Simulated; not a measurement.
# How the atoms sit in Mg₃Sb₂

Mg₃Sb₂, cubic, space group Ia3̄ (No. 206), with a = 13.272 Å. Cell and atoms were relaxed with PBEsol.

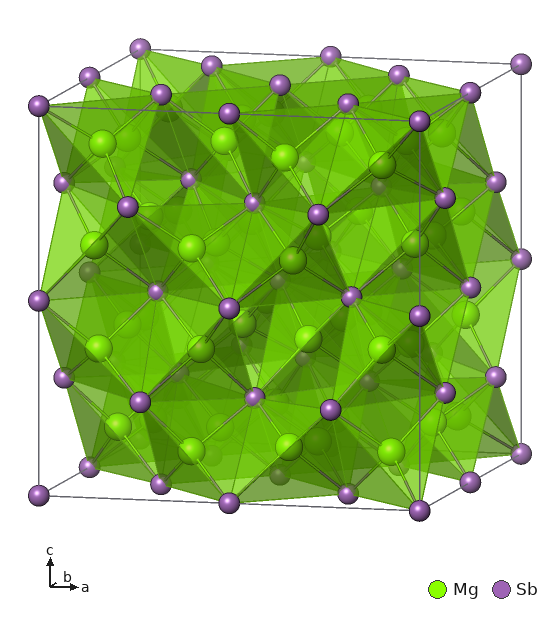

The Mg atoms sit inside the shaded polyhedra. Thin lines mark the conventional cell.

Each Mg has four Sb neighbours, 2.81–2.91 Å away, at the corners of a distorted tetrahedron. The MgSb₄ tetrahedra share edges and corners with one another. Each Sb is bound to six Mg. Taken together, the bonds run through the whole crystal in three dimensions.

The conventional cell holds 16 formula units in 2337.8 Å³, which makes a density of 3.60 g/cm³. The run says nothing on whether this crystal structure is the stable one.

Run time: 45 s on 8 threads of Intel Xeon Platinum 8375C at 2.90GHz (Ice Lake), shared host (cell relaxation, PBEsol, Mg3Sb2, 40 atoms, k-mesh 3×3×3, cutoff 420 eV).
